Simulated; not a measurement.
# MgS (model structure): what the settings do to the optical spectrum, part 2 of 2

Settings are changed, step by step, from a base run on MgS (model structure). The structure is a model built here, which may or may not match a known phase.

DFT, PBE, plane-wave PAW, default files, scalar-relativistic, independent-particle optical response without local fields.

So far. Step 5 (Line width, 0.03 eV): The static polarisability stays at 1.37 Å, the least direct gap stays at 4.23 eV, the onset stays at 4.23 eV and the strongest peak goes from 7.66 to 7.61 eV, at about the same cost. Step 7 (Functional LDA): The static polarisability goes from 1.37 to 1.45 Å, the least direct gap goes from 4.23 to 4.01 eV, the onset goes from 4.23 to 4.01 eV and the strongest peak goes from 7.66 to 6.19 eV, in 80 % of the base run's time.

### Step 8. Scissors of 0.8 eV

The gap is opened by hand; the transitions move up and the static response falls.

This step: DFT, PBE, plane-wave PAW, default files, scalar-relativistic, independent-particle optical response without local fields.

File input.yaml:

```yaml
crystal:
  lattice:
    - [4.4330362586, 0.0, 0.0]
    - [0.0, 4.4330362586, 0.0]
    - [0.0, 0.0, 17.23]
  atoms:
    - { symbol: S, position: [0.0, 0.0, 0.564644076] }
    - { symbol: S, position: [0.5, 0.5, 0.435355924] }
    - { symbol: Mg, position: [0.5, 0.0, 0.5] }
    - { symbol: Mg, position: [0.0, 0.5, 0.5] }
kpoints:
  mp_grid: { grid: [6, 6, 1] }
scf:
  occupations: { method: fixed }
hamiltonian:
  xc: pbe
  pseudopotentials: { kind: paw }
output:
  optics:
    e_range: [0, 10]
    de: 0.05
    sigma: 0.15
    scissors: 0.8
    nscf_kmesh: { grid: [12, 12, 1] }
    bands: { spectra_wanted_up_to: 10 }
```

Command:

```console
$ dft run input.yaml --threads 4 --pin off --max-ram 8192MiB --backend cpu --events-out ev --progress --plain --runs-dir out
```

Numbers of over 12 decimals in the logs are rounded to 6 here.

The program printed:

```text
[...]
Crystal: 4 atoms, lattice volume = 338.601 Å³
Basis set: ecut = 420 eV, 6665 PW (Γ)
Bands: 20, of which v1, the nominal top of the filled ones, is band 16 counted from 1 (15 counted from 0)
[...]
k-points: 10 of 36
[...]
SCF 1 converged in 8 iterations: F = -5656.703800 eV  dr2 = 5.85e-12
[...]
SCF converged after 8 iterations
Free energy (F): -5656.703800 eV
[...]
Fermi energy:    -4.122849 eV
[...]
(head of the table of spectra)
# eps_inf(xx yy zz) = 1.892264 1.892264 1.705077
# eps_inf_bands = all
# eps_inf_summed_bands(xx yy zz) = 1.870897 1.870897 1.679091
# eps_inf_completed(xx yy zz) = 1.892264 1.892264 1.705077
# k_sum = mesh_cells
# eps2_relative_error = 0.0007
# eps_inf_relative_error = 0.0046
# f_sum_n_eff(xx yy zz) = 13.166402 13.166402 12.697773 of n_electrons = 32.000000
# f_sum_n_eff_momentum_only(xx yy zz) = 15.771499 15.771499 15.230275
# n_bands = 41
# n_bands_set_by = photon_energy
# valid_up_to_ev = 13.243042
# evaluated_top_ev = 90.150000
# all_electron_strengths = true
# band_completion = completed
# lanczos_steps = 10
# wanted_up_to_ev = 10.000000
# change_inside_cells = 0.0009 (estimated)
```

The job ended after 21 s (4 threads of Intel Xeon Platinum 8488C (Sapphire Rapids), shared host; peak memory 0.98 GiB).

This step gave:

| Quantity | Value |
| --- | --- |
| static polarisability along x | 1.223 Å |
| onset (0.5 % absorbance, or the direct gap if higher) | 5.025 eV |
| strongest absorbance peak | 7.190 eV |
| peak absorbance | 16.76 % |
| least direct gap on the mesh | 5.025 eV |
| bands summed | 41 |
| spectra valid up to | 13.24 eV |
| electrons in the f-sum | 13.17 |

The absorbance of the free sheet has structure finer than the step of the table below, so its rows give means over 0.5 eV, whole bins alone (the curve runs from 0 to 10 eV). Peaks (eV: height): base run 6.40: 15.2, 7.10: 13.7, 7.65: 15.4; scissors of 0.8 eV 7.20: 16.8, 7.90: 15.0, 8.45: 16.7.

The runs together. The absorbance of the free sheet by photon energy; means over each step:

```csv
photon energy (eV),base run (%),scissors of 0.8 eV (%)
3.5,0,0
4.0,0.298,0
4.5,2.40,0.00112
5.0,4.64,1.39
5.5,7.06,3.31
6.0,13.8,6.81
6.5,13.8,10.6
7.0,12.5,16.3
7.5,12.7,13.6
8.0,12.6,13.4
8.5,10.8,14.9
9.0,6.09,12.9
9.5,3.42,9.67
```

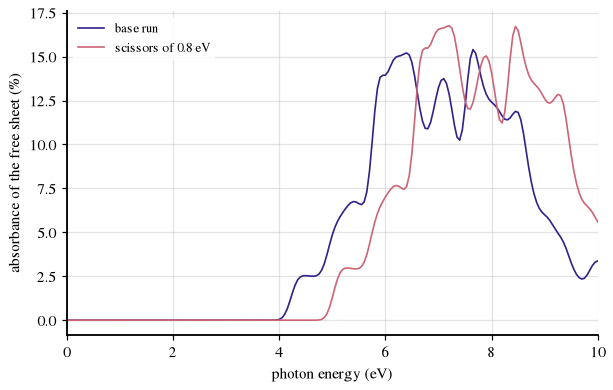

Absorbance of the free sheet against photon energy.

The static polarisability goes from 1.37 to 1.22 Å, the least direct gap goes from 4.23 to 5.03 eV, the onset goes from 4.23 to 5.03 eV and the strongest peak, at 7.66 eV before, now lies at 7.19 eV (another peak of like height takes the lead), at about the same cost.

### Step 9. Runs side by side

Missteps, static runs and runs along another axis are left out of this table.

Times are for 4 threads of Intel Xeon Platinum 8488C (Sapphire Rapids), shared host. The series side by side:

```
no.                  run  static polarisability along x (Å)  onset (0.5 % absorbance, or the direct gap if higher) (eV)  strongest absorbance peak (eV)   time  memory (GiB)
  1             spectrum                              1.367                                                       4.225                           7.661   23 s           1.0
  2  coarser mesh, 4×4×1                              1.367                                                       4.225                           7.660  9.6 s          0.91
  3  line width, 0.03 eV                              1.367                                                       4.225                           7.614   23 s          0.98
  4       functional LDA                              1.451                                                       4.014                           6.193   18 s           1.0
  5   scissors of 0.8 eV                              1.223                                                       5.025                           7.190   21 s          0.98
```

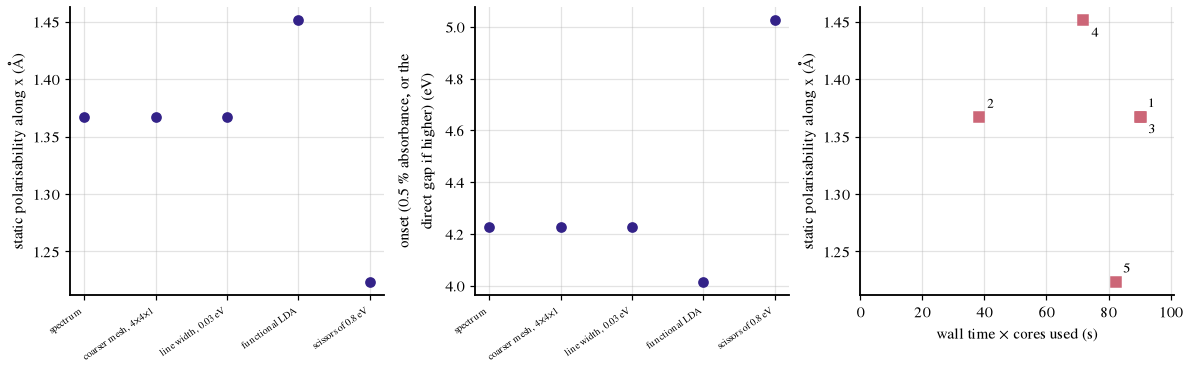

The series as plots; the last panel sets the first result against cost, with the runs numbered as in the table.

### Step 10. What came out

* static polarisability along x: 1.37 Å
* onset (0.5 % absorbance, or the direct gap if higher): 4.23 eV
* strongest absorbance peak: 7.66 eV
* peak absorbance: 15.4 %

In words: The static polarisability, missteps apart, moves most in “scissors of 0.8 eV” (-11 %) and “functional LDA” (+6 %). It changes by under 1 % in “coarser mesh, 4×4×1” and “line width, 0.03 eV”. Lines 0.15 eV wide carry a tail of absorption under the direct gap, past the threshold already at 4.13 eV. Across the runs of step 9 the static polarisability along x runs from 1.22 Å (scissors of 0.8 eV) to 1.45 Å (functional LDA), while the wall time spans a factor of 2.4. Excitons and phonon-assisted transitions are missing, and so are local fields; PBE gaps are as a rule too small, which pulls the onset down and the polarisability up. In the base run ε includes the program's bounded estimate of what the bands above those summed add. In the base run the cell is 17.2 Å high, and the in-plane polarisability is (ε − 1) times that height over 4π; a run in another cell uses its own height.

[Logs are printed without paths, hosts, clocks, repeated set-up lines and the standing remarks that a program may print on its own settings, such as how far it seeks lower states.]

[Hosts, paths, dates, database ids (printed as entryN), source tags and the programs' standing remarks are cut or masked in the printed files.]
